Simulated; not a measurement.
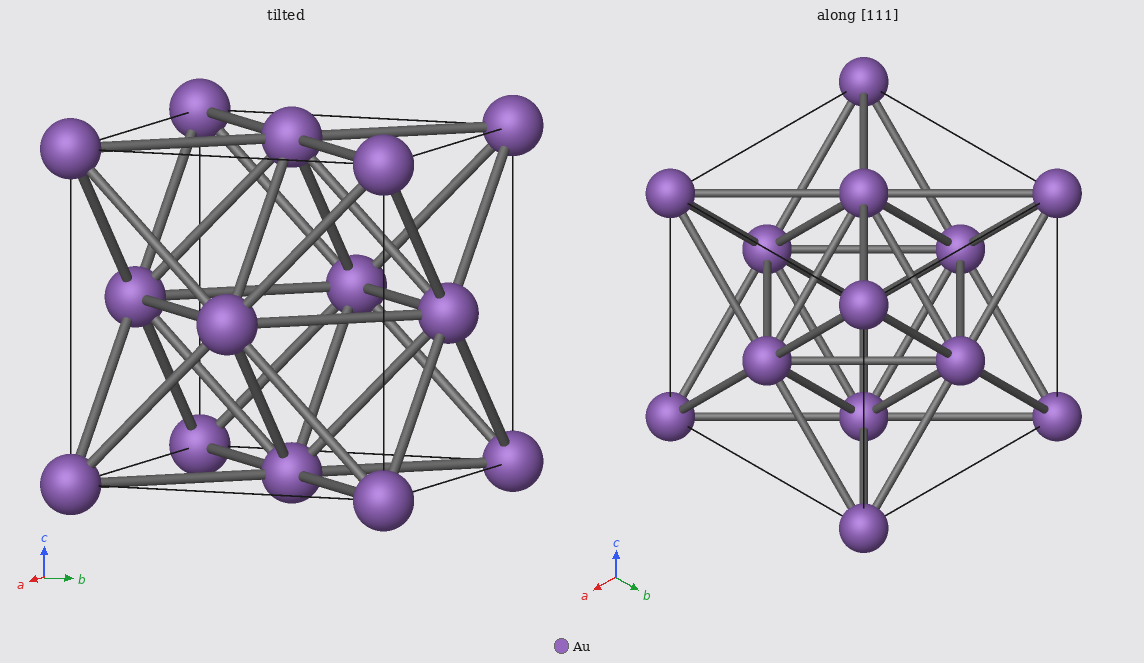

The structure above is drawn in ball-and-stick style and viewed slightly off an axis and along [111]. The edges of the conventional unit cell are marked. Cell: a = 4.171 Å, b = 4.171 Å, c = 4.171 Å, α = 90.00°, β = 90.00°, γ = 90.00°.

Explain the picture.

- The element is gold.
- The symmetry is that of Fm-3m (No. 225), on a face-centred cubic lattice.
- In terms of structure types, this is face-centred cubic (Cu type).
- The cell holds four atoms.
- Au bonds to twelve Au in a cuboctahedral arrangement at about 2.9 Å.
- The bonds build a three-dimensional framework.

The initial geometry was a structure listed in the Materials Project. Earlier steps of the study may have refined or changed the cell and positions. It went into a calculation with the program.

At this level of theory the cell isn't at rest (stretched, at -15 GPa), so its distances can differ from those at equilibrium, the more so the softer the solid.

The run behind this took 2.3 min of wall time on one thread (processor not recorded). Command: `dft run input.yaml --threads 1 --pin off --max-ram 2048MiB --backend cpu --events-out ev --progress --plain --runs-dir out`. The program was a development build.
